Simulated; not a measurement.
# SiH₂O (triplet): from Hartree-Fock to the top rungs at distance O1–H3 along a hydrogen transfer = 1.529 Å, cc-pVDZ, part 2 of 2

Gaussian basis; cc-pVDZ, core rule «outside noble gas», up to 6 orbitals frozen. The steps go on from the part before.

## 11. CASSCF and MRCISD+Q, 12 electrons in 10 orbitals

File in.yaml:

```yaml
crystal:
  periodic: [false, false, false]
  atoms:
    - {symbol: O, position_ang: [-1.085923, -0.231644, 0.000000]}
    - {symbol: H, position_ang: [-1.335232, 0.694932, 0.000000]}
    - {symbol: H, position_ang: [0.443077, -0.231644, 0.000000]}
    - {symbol: Si, position_ang: [1.978077, -0.231644, 0.000000]}
basis:
  gaussian: {orbitals: cc-pVDZ}
magnetization: {spin_polarized: false, initial_magnetization: 2}
correlation: {method: fic_mrcisd_q, electrons: outside_noble_gas, active_space: {window: {electrons: 12, orbitals: 10}, shells: [{species: H, l: s, shell: 1}, {species: O, l: s, shell: 2}, {species: O, l: p, shell: 2}, {species: Si, l: s, shell: 3}, {species: Si, l: p, shell: 3}]}}
```

Run with:

```sh
$ dft run in.yaml --threads 1 --pin off --events-out ev --progress --plain --max-ram 2393MiB
```

Log, shortened:

```text
Functional definition: HF
  name "HF"
  cite "Fock, Z. Phys. 61, 126 (1930) doi:10.1007/BF01340294"
  parent pbe
[...]
737 factors; integrals over basis functions are off by at most 1.4e-7 eV
[...]
mean field -9926.49768504 eV, -364.7920615033 hartree, gradient 3.1e-6 eV, S^2 2.000000; 15 other end points of the search recorded, 0 dependent functions left out
reference -9926.49768504 eV, -364.7920615033 hartree; 13, 11 occupied and 29, 31 virtual orbitals, 737 factors
state -9928.36133710 eV, -364.8605494533 hartree
contracted CI cycle   1: correlation 0.00000000 eV, 0.0000000000 hartree, residual 2.40e1 eV
contracted CI cycle   2: correlation -5.29718024 eV, -0.1946677832 hartree, residual 4.38e0 eV
contracted CI cycle   3: correlation -5.50427525 eV, -0.2022783846 hartree, residual 1.04e0 eV
contracted CI cycle   4: correlation -5.51752637 eV, -0.2027653540 hartree, residual 2.77e-1 eV
contracted CI cycle   5: correlation -5.51836949 eV, -0.2027963382 hartree, residual 6.46e-2 eV
contracted CI cycle   6: correlation -5.51841654 eV, -0.2027980672 hartree, residual 1.51e-2 eV
contracted CI cycle   7: correlation -5.51841906 eV, -0.2027981601 hartree, residual 3.50e-3 eV
contracted CI cycle   8: correlation -5.51841920 eV, -0.2027981649 hartree, residual 8.28e-4 eV
state -9928.36133710 eV, -364.8605494533 hartree; corrected -9934.29069188 eV, -365.0784492226 hartree
Total energy: -9934.29069188 eV, -365.0784492226 hartree
Checks for a lower state left out: starts, orbital_swaps
```

Wall time 10 s (1 thread of Arm Neoverse V1, shared host); peak memory 0.54 GiB.

From the report: 22,148 determinants; active occupations 2.00, 2.00, 1.98, 1.98, 1.93, 1.00, 1.00, 0.06, 0.04, 0.03.

## 12. CASSCF and NEVPT2, 12 electrons in 10 orbitals

File in.yaml:

```yaml
crystal:
  periodic: [false, false, false]
  atoms:
    - {symbol: O, position_ang: [-1.085923, -0.231644, 0.000000]}
    - {symbol: H, position_ang: [-1.335232, 0.694932, 0.000000]}
    - {symbol: H, position_ang: [0.443077, -0.231644, 0.000000]}
    - {symbol: Si, position_ang: [1.978077, -0.231644, 0.000000]}
basis:
  gaussian: {orbitals: cc-pVDZ}
magnetization: {spin_polarized: false, initial_magnetization: 2}
correlation: {method: sc_nevpt2, electrons: outside_noble_gas, active_space: {window: {electrons: 12, orbitals: 10}, shells: [{species: H, l: s, shell: 1}, {species: O, l: s, shell: 2}, {species: O, l: p, shell: 2}, {species: Si, l: s, shell: 3}, {species: Si, l: p, shell: 3}]}}
```

The command is unchanged.

Log, shortened:

```text
Functional definition: HF
  name "HF"
  cite "Fock, Z. Phys. 61, 126 (1930) doi:10.1007/BF01340294"
  parent pbe
[...]
737 factors; integrals over basis functions are off by at most 1.4e-7 eV
[...]
mean field -9926.49768504 eV, -364.7920615033 hartree, gradient 3.1e-6 eV, S^2 2.000000; 15 other end points of the search recorded, 0 dependent functions left out
reference -9926.49768504 eV, -364.7920615033 hartree; 13, 11 occupied and 29, 31 virtual orbitals, 737 factors
state -9928.36133710 eV, -364.8605494533 hartree
state -9928.36133710 eV, -364.8605494533 hartree; corrected -9933.19649964 eV, -365.0382383994 hartree
Total energy: -9933.19649964 eV, -365.0382383994 hartree
Checks for a lower state left out: starts, orbital_swaps
```

Run time: 6.5 s. Hardware: 1 thread of Arm Neoverse V1, shared host.

From the report: 22,148 determinants; active occupations 2.00, 2.00, 1.98, 1.98, 1.93, 1.00, 1.00, 0.06, 0.04, 0.03.

## 13. How many determinants matter

Natural occupations of the CASSCF valence state about the gap (report; correlated orbitals 3 to 10): 1.976, 1.975, 1.928, 1.002, 1.000, 0.063, 0.036, 0.025. The count of effectively unpaired electrons, Σ n²(2 − n)², is 2.05; a single determinant of this spin has 2.

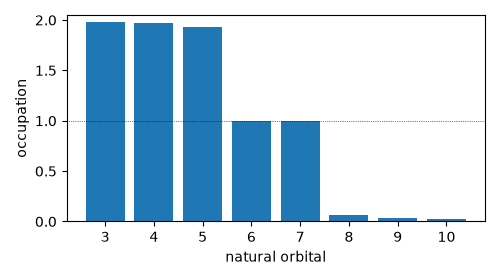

Natural occupations of the CASSCF valence state.

## 14. All levels against the top one

The yardstick is UCCSDT(Q), where the cluster series has nearly closed. Rows without a time come out of other runs: HF, MP2 and CCSD of CCSD(T), CCSDT of CCSDT(Q), CASSCF and MRCISD of the multireference runs.

Differences are taken before rounding.

```csv
method,energy from the lowest RHF (kJ/mol),from UCCSDT(Q) (kJ/mol),time
RHF,0.0,+759.4,
UHF,-28.1,+731.3,
RMP2,-632.1,+127.3,
UMP2,-633.9,+125.5,
CISD,-672.0,+87.4,3.2 s
RCCSD,-738.7,+20.7,
UCCSD,-739.4,+20.0,
RCCSD(T),-754.3,+5.2,8.5 s
UCCSD(T),-754.2,+5.2,19 s
BCCD(T),-754.5,+4.9,8.5 s
RCCSDT,-757.7,+1.7,
UCCSDT,-757.8,+1.6,
RCCSDT(Q),-759.4,0.0,42 s
UCCSDT(Q),-759.4,0,54 s
CASSCF pair,-59.1,+700.3,
MRCISD pair,-678.9,+80.5,
MRCISD+Q pair,-746.7,+12.7,4.8 s
CASSCF valence,-179.8,+579.6,
NEVPT2 valence,-646.3,+113.1,6.5 s
MRCISD valence,-712.3,+47.2,
MRCISD+Q valence,-751.9,+7.5,10 s
```

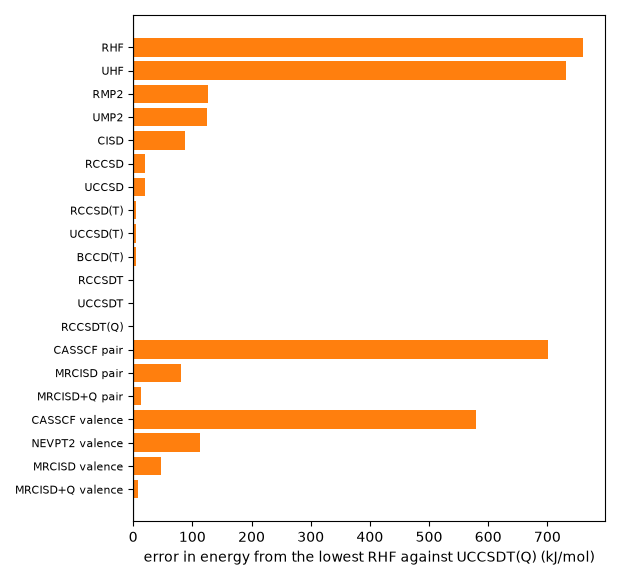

Deviations from UCCSDT(Q), method by method.

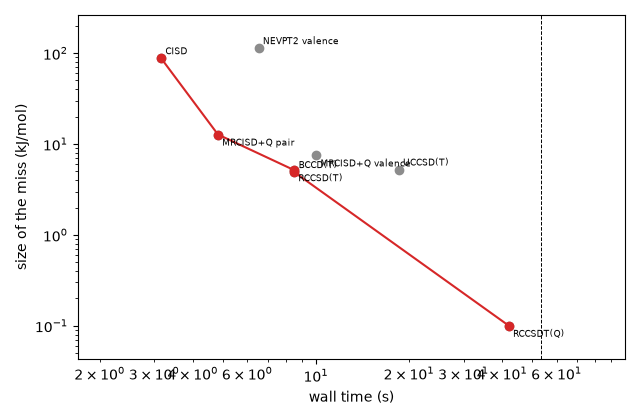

Accuracy for the time spent; red marks the levels that beat every quicker one drawn (of those quicker than the yardstick), and the dashed line is the time of UCCSDT(Q). Misses under 0.1 kJ/mol are drawn at that value. Times are from a shared host.

Not comparable, so not listed: CASSCF and NEVPT2, 4 electrons in 4 orbitals (they don't share determinant, frozen orbitals or solution with the rows shown, or repeat one).

## 15. Results

The summary covers parts 1 to 2.

```
                         quantity                      value
   UCCSDT(Q) below the RHF energy                 -7.8708 eV
              RMP2 from UCCSDT(Q)              +127.3 kJ/mol
              UMP2 from UCCSDT(Q)              +125.5 kJ/mol
             RCCSD from UCCSDT(Q)               +20.7 kJ/mol
          RCCSD(T) from UCCSDT(Q)                +5.2 kJ/mol
          UCCSD(T) from UCCSDT(Q)                +5.2 kJ/mol
         RCCSDT(Q) from UCCSDT(Q)                 0.0 kJ/mol
     MRCISD+Q pair from UCCSDT(Q)               +12.7 kJ/mol
    NEVPT2 valence from UCCSDT(Q)              +113.1 kJ/mol
  MRCISD+Q valence from UCCSDT(Q)                +7.5 kJ/mol
levels within 1 kcal/mol (43 meV)  RCCSDT, UCCSDT, RCCSDT(Q)
                    T1 diagnostic                      0.046
   effectively unpaired electrons                       2.05
```

**Reading.** RCCSD(T) misses by +5.2 kJ/mol, 0.7 % of the correlation energy. The occupations are near whole numbers, but T1 = 0.046 shows that the orbitals relax strongly. Of the multireference levels listed MRCISD+Q valence comes nearest in total energy (+7.5 kJ/mol), which doesn't show that its space is the better one. These misses are within one basis, not against nature; the frozen cores of restricted and unrestricted runs differ, which can shift their rows.

RCCSDT(Q) reaches 0.0 kJ/mol from the reference in 42 s, where UCCSDT(Q) took 54 s; the quickest level in the cost chart, CISD, takes 3.2 s and misses by 87.4 kJ/mol.
